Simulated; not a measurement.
Geometry relaxation of GeNH6Br

System: GeNH6Br.
Method: RKS PBE0-D4/def2-SVP.

The input holds or restrains some coordinates. Figures and captions count atoms from 1; the log counts them from 0 in places.

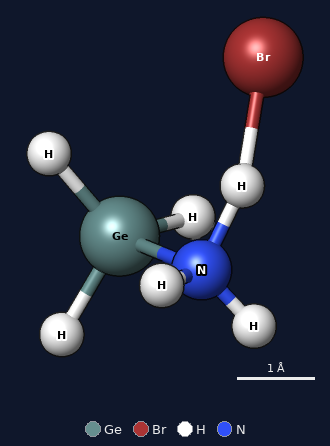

**Figure 1.** The starting structure (ball-and-stick view, seen at a tilt). Sticks mark near contacts. Bond lengths as drawn: Br–H 1.79 Å, Ge–H 1.48 to 1.51 Å, Ge–N 1.94 Å and H–N 1.02 to 1.22 Å.

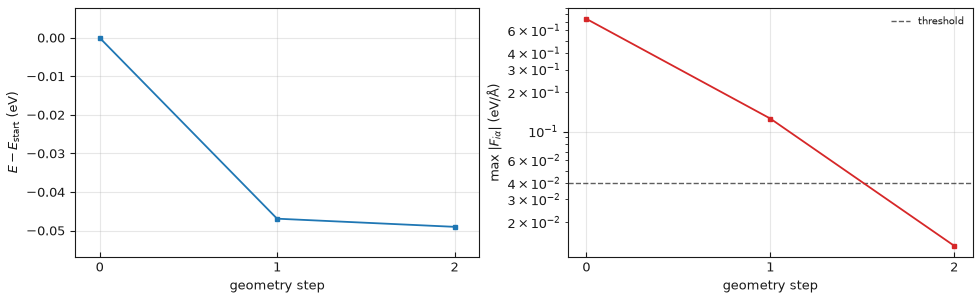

**Figure 2.** Progress of the restrained relaxation, step by step (the first geometry is step 0 here and step 1 in the log).

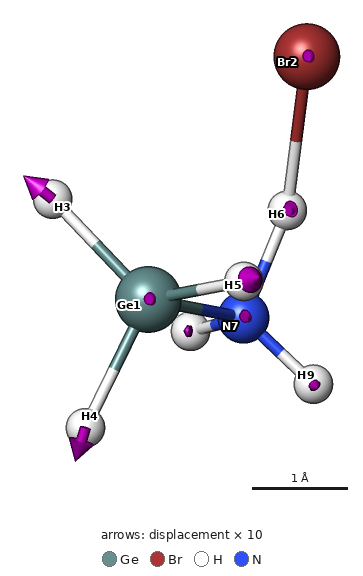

**Figure 3.** The starting structure with the displacements as pink arrows, magnified 10 times (ball-and-stick view, seen at a tilt). The two geometries are laid on each other by the best rigid fit. Over 2 geometry steps the energy falls by 0.049 eV. The largest force component left free by the constraints goes from 0.74 to 0.013 eV/Å. The largest moves after the best rigid fit, 0.041 Å, are those of H3 and H5. Largest moves by element: H 0.041 Å, N 0.012 Å, Ge 0.010 Å, Br 0.010 Å. Among the contacts that change: Ge1–H4 1.508 → 1.550 Å, Ge1–H3 1.481 → 1.521 Å, N7–H8 1.016 → 1.021 Å. (Atoms are counted from 1 in the order of the input.)

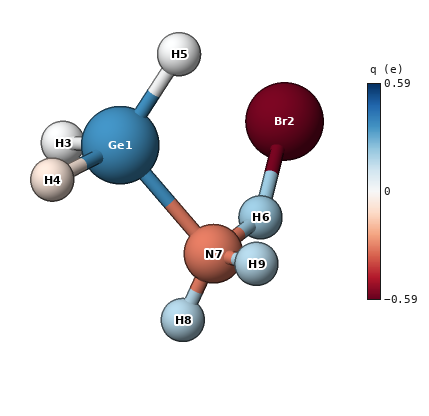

**Figure 4.** Mulliken charges, as the colour of each atom (ball-and-stick view, seen at a tilt; atoms are numbered from 1 in the order of the input; Mulliken charges depend strongly on the basis). By element: Ge +0.36, Br −0.56, H −0.07 to +0.21 and N −0.30 e.

The input that produced these results follows, with the program's output.

### The input
```yaml
crystal:
  periodic: [false, false, false]
  atoms:
    - {symbol: Ge, position_ang: [-0.706600, 0.046200, -0.774300]}
    - {symbol: Br, position_ang: [2.465000, 0.025900, -0.685900]}
    - {symbol: H, position_ang: [-0.304400, -1.200000, -1.466400]}
    - {symbol: H, position_ang: [-2.184300, 0.036900, -0.472900]}
    - {symbol: H, position_ang: [-0.291800, 1.356800, -1.326000]}
    - {symbol: H, position_ang: [1.218800, -0.039100, 0.602000]}
    - {symbol: N, position_ang: [0.065600, -0.055400, 0.999600]}
    - {symbol: H, position_ang: [-0.135400, -0.906700, 1.516400]}
    - {symbol: H, position_ang: [-0.126900, 0.735500, 1.607600]}
basis:
  gaussian: {orbitals: def2-SVP}
hamiltonian: {xc: pbe0, dispersion: d4}
relax: {f_tol: 0.04, max_steps: 150, escape_saddle: false, constraints: [{distance: [0, 6]}, {distance: [1, 5]}, {distance: [0, 1]}, {distance: [5, 6]}]}
```

Launch command:
```bash
dft run in.yaml --threads 4 --pin off --events-out ev --progress --plain --max-ram 9574MiB
```

### Log
```
Functional definition: PBE0
  name "PBE0"
  cite "Adamo & Barone, J. Chem. Phys. 110, 6158 (1999) doi:10.1063/1.478522"
  cite "Perdew, Burke & Ernzerhof, Phys. Rev. Lett. 77, 3865 (1996) doi:10.1103/PhysRevLett.77.3865"
  parent pbe
  parameter a = 0.25
  parameter kappa = 0.804
  parameter beta = 0.06672455060314922
  exchange = (1 - a)*pbe_x(kappa = kappa, mu = beta*pi^2/3) + a*exact_x
  correlation = pbe_c(beta = beta)
1158 factors; integrals over basis functions are off by at most 3.5e-4 eV
mean field evaluation 1: about -128115.6162 eV, gradient 4.1e1 eV
mean field evaluation 2: about -128113.2034 eV, gradient 5.3e1 eV
mean field evaluation 4: about -128118.7884 eV, gradient 2.2e0 eV
mean field evaluation 8: about -128118.8094 eV, gradient 1.2e-1 eV
mean field -128118.80937951 eV, -4708.2794026489 hartree, gradient 3.0e-5 eV, S^2 0.000000; 0 other end points of the search recorded, 0 dependent functions left out
the calculation of the forces begins
reference -128118.80940502 eV, -4708.2794035866 hartree; 40, 40 occupied and 68, 68 virtual orbitals, 1158 factors
relax step   1: F+E_penalty+E_count = -128118.95751370 eV  Δ(F+E_penalty+E_count) = +0.000e0 eV  max|allowed force component| = 7.367e-1 eV/Å  Δτ_max = 0.0000 Å  (25 SCF iters, accepted)
  distance Ge 0 - N 6 held at 1.937353 Å   reaction = +3.4172e-1 eV/Å
  distance Br 1 - H 5 held at 1.793300 Å   reaction = +7.0432e-2 eV/Å
  distance Ge 0 - Br 1 held at 3.172897 Å   reaction = -3.2055e-1 eV/Å
  distance H 5 - N 6 held at 1.219927 Å   reaction = +7.5777e-1 eV/Å
these checks for a lower state are left out or cut short: starts, cluster_reference, orbital_swaps, neighbouring_geometries, increment
1158 factors; integrals over basis functions are off by at most 3.5e-4 eV
mean field evaluation 16: about -128118.8372 eV, gradient 2.1e0 eV
mean field -128118.85659072 eV, -4708.2811376287 hartree, gradient 4.9e-5 eV, S^2 0.000000; 0 other end points of the search recorded, 0 dependent functions left out
the calculation of the forces begins
reference -128118.85661632 eV, -4708.2811385696 hartree; 40, 40 occupied and 68, 68 virtual orbitals, 1158 factors
relax step   2: F+E_penalty+E_count = -128119.00442074 eV  Δ(F+E_penalty+E_count) = -4.691e-2 eV  max|allowed force component| = 1.260e-1 eV/Å  Δτ_max = 0.0340 Å  (24 SCF iters, accepted)
  distance Ge 0 - N 6 held at 1.937353 Å   reaction = +4.9871e-2 eV/Å
  distance Br 1 - H 5 held at 1.793300 Å   reaction = +4.4759e-2 eV/Å
  distance Ge 0 - Br 1 held at 3.172897 Å   reaction = -3.4476e-1 eV/Å
  distance H 5 - N 6 held at 1.219927 Å   reaction = +6.5626e-1 eV/Å
these checks for a lower state are left out or cut short: starts, cluster_reference, orbital_swaps, neighbouring_geometries, increment
1158 factors; integrals over basis functions are off by at most 3.5e-4 eV
mean field -128118.85884056 eV, -4708.2812203092 hartree, gradient 4.3e-5 eV, S^2 0.000000; 0 other end points of the search recorded, 0 dependent functions left out
the calculation of the forces begins
reference -128118.85886619 eV, -4708.2812212510 hartree; 40, 40 occupied and 68, 68 virtual orbitals, 1158 factors
relax step   3: F+E_penalty+E_count = -128119.00653297 eV  Δ(F+E_penalty+E_count) = -2.112e-3 eV  max|allowed force component| = 1.321e-2 eV/Å  Δτ_max = 0.0120 Å  (25 SCF iters, accepted)
  distance Ge 0 - N 6 held at 1.937353 Å   reaction = -4.5841e-3 eV/Å
  distance Br 1 - H 5 held at 1.793300 Å   reaction = +5.0706e-2 eV/Å
  distance Ge 0 - Br 1 held at 3.172897 Å   reaction = -3.6165e-1 eV/Å
  distance H 5 - N 6 held at 1.219927 Å   reaction = +6.5054e-1 eV/Å
1158 factors; integrals over basis functions are off by at most 3.5e-4 eV
mean field evaluation 32: about -128118.8460 eV, gradient 2.3e-1 eV
mean field -128118.85884056 eV, -4708.2812203092 hartree, gradient 4.3e-5 eV, S^2 0.000000; 1 other end points of the search recorded, 0 dependent functions left out
the calculation of the forces begins
reference -128118.85886619 eV, -4708.2812212510 hartree; 40, 40 occupied and 68, 68 virtual orbitals, 1158 factors
Total energy: -128119.00655860 eV, -4708.2866488467 hartree
Atom 0 at    -0.699915     0.045713    -0.766231 Å, force    -0.366025     0.002004    -0.003862 eV/Å
Atom 1 at     2.471683     0.025332    -0.677765 Å, force     0.324050    -0.004104     0.044940 eV/Å
Atom 2 at    -0.301632    -1.228749    -1.495142 Å, force    -0.001379     0.006077     0.001907 eV/Å
Atom 3 at    -2.217817     0.036022    -0.454281 Å, force    -0.002511     0.000106    -0.001960 eV/Å
Atom 4 at    -0.288709     1.388538    -1.350962 Å, force    -0.001424    -0.006168     0.001286 eV/Å
Atom 5 at     1.230015    -0.039914     0.614492 Å, force    -0.569890    -0.007305     0.183604 eV/Å
Atom 6 at     0.074906    -0.055866     1.006527 Å, force     0.626827     0.007840    -0.199554 eV/Å
Atom 7 at    -0.138356    -0.914663     1.515950 Å, force    -0.004776    -0.001336    -0.013214 eV/Å
Atom 8 at    -0.130175     0.743686     1.607512 Å, force    -0.004873     0.002887    -0.013147 eV/Å
Dipole moment:    -1.233947    -0.031494     0.680275 e Å
```

### Trajectory as extended XYZ (Å, eV, eV/Å), 3 frames, from step=1 to step=3
```
9
Properties=species:S:1:pos:R:3:forces:R:3 step=1 energy=-128118.95751
Ge   -0.7066    0.0462   -0.7743   -0.1192  -0.0284   0.5774
Br    2.4650    0.0259   -0.6859    0.3447  -0.0040   0.0432
H    -0.3044   -1.2000   -1.4664    0.2151  -0.6593  -0.4017
H    -2.1843    0.0369   -0.4729   -0.7367  -0.0037   0.1336
H    -0.2918    1.3568   -1.3260    0.2211   0.6950  -0.3260
H     1.2188   -0.0391    0.6020   -0.5702  -0.0091   0.2032
N     0.0656   -0.0554    0.9996    0.7532   0.0153  -0.3335
H    -0.1354   -0.9067    1.5164   -0.0545  -0.2286   0.0403
H    -0.1269    0.7355    1.6076   -0.0536   0.2228   0.0635
9
Properties=species:S:1:pos:R:3:forces:R:3 step=2 energy=-128119.00442
Ge   -0.7053    0.0458   -0.7668   -0.2912  -0.0035   0.0975
Br    2.4664    0.0257   -0.6827    0.3486  -0.0043   0.0464
H    -0.2981   -1.2219   -1.4861    0.0241  -0.1190  -0.0756
H    -2.2173    0.0366   -0.4647   -0.1210  -0.0013   0.0338
H    -0.2853    1.3806   -1.3429    0.0253   0.1260  -0.0617
H     1.2287   -0.0399    0.6134   -0.5823  -0.0059   0.1577
N     0.0732   -0.0557    1.0044    0.6372   0.0078  -0.1959
H    -0.1353   -0.9123    1.5171   -0.0205  -0.0590  -0.0041
H    -0.1270    0.7411    1.6085   -0.0202   0.0592   0.0019
9
Properties=species:S:1:pos:R:3:forces:R:3 step=3 energy=-128119.00653
Ge   -0.6999    0.0457   -0.7662   -0.3660   0.0020  -0.0039
Br    2.4717    0.0253   -0.6778    0.3241  -0.0041   0.0449
H    -0.3016   -1.2287   -1.4951   -0.0014   0.0061   0.0019
H    -2.2178    0.0360   -0.4543   -0.0025   0.0001  -0.0020
H    -0.2887    1.3885   -1.3510   -0.0014  -0.0062   0.0013
H     1.2300   -0.0399    0.6145   -0.5699  -0.0073   0.1836
N     0.0749   -0.0559    1.0065    0.6268   0.0078  -0.1996
H    -0.1384   -0.9147    1.5159   -0.0048  -0.0013  -0.0132
H    -0.1302    0.7437    1.6075   -0.0049   0.0029  -0.0131
```

### Summary

- outcome: converged under the restraints of the input
- total energy: −128119.0066 eV
- mean-field energy: −128118.8589 eV
- dispersion energy: −0.1477 eV
- SCF solution under orbital rotations: stable
- largest force (length of the vector) at the end, held atoms and coordinates included: 0.658 eV/Å
- dipole moment: 6.77 D
- hardware: 4 threads of Arm Neoverse V1, 23 GiB of memory available, shared host
- wall time: 7.5 s (CPU time 25 s)
- peak memory: 0.27 GiB
